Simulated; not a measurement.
# Real and imaginary parts of ε for CdS

Hawleyite (CdS), space group F4̄3m (No. 216); a = 5.833 Å. The run used LDA, from independent transitions between the bands, on a mesh of 10 × 10 × 10 k-points with the bands interpolated in between, with Gaussian lines of 0.17 eV full width.

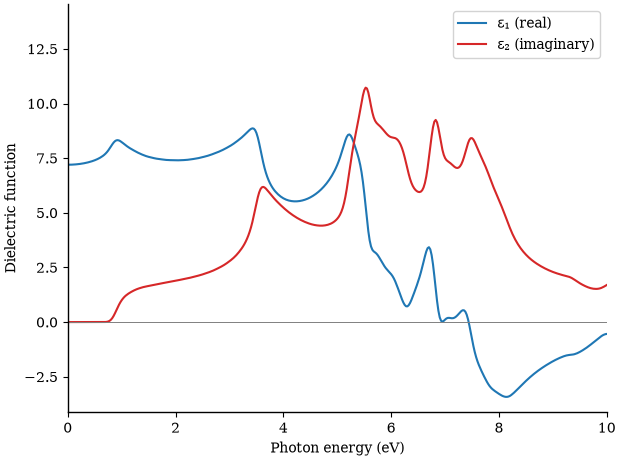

**What refractive index does the plot give for light well below the gap?** √7.20 = 2.68.

**At which photon energy is ε₂ largest?** At 5.5 eV.

The attraction between electron and hole is left out; it would move strength to lower energies. Local fields are left out too. The gap of LDA is as a rule too small: direct transitions that show just above it here may need more energy in the real crystal.

Values given without a source come from calculations.

Measured cost: 7.1 s on 4 threads of Arm Neoverse V2, shared host (SCF, optical response and bands, LDA, CdS, 2 atoms, k-mesh 7×7×7, cutoff 420 eV, dense mesh 10×10×10).
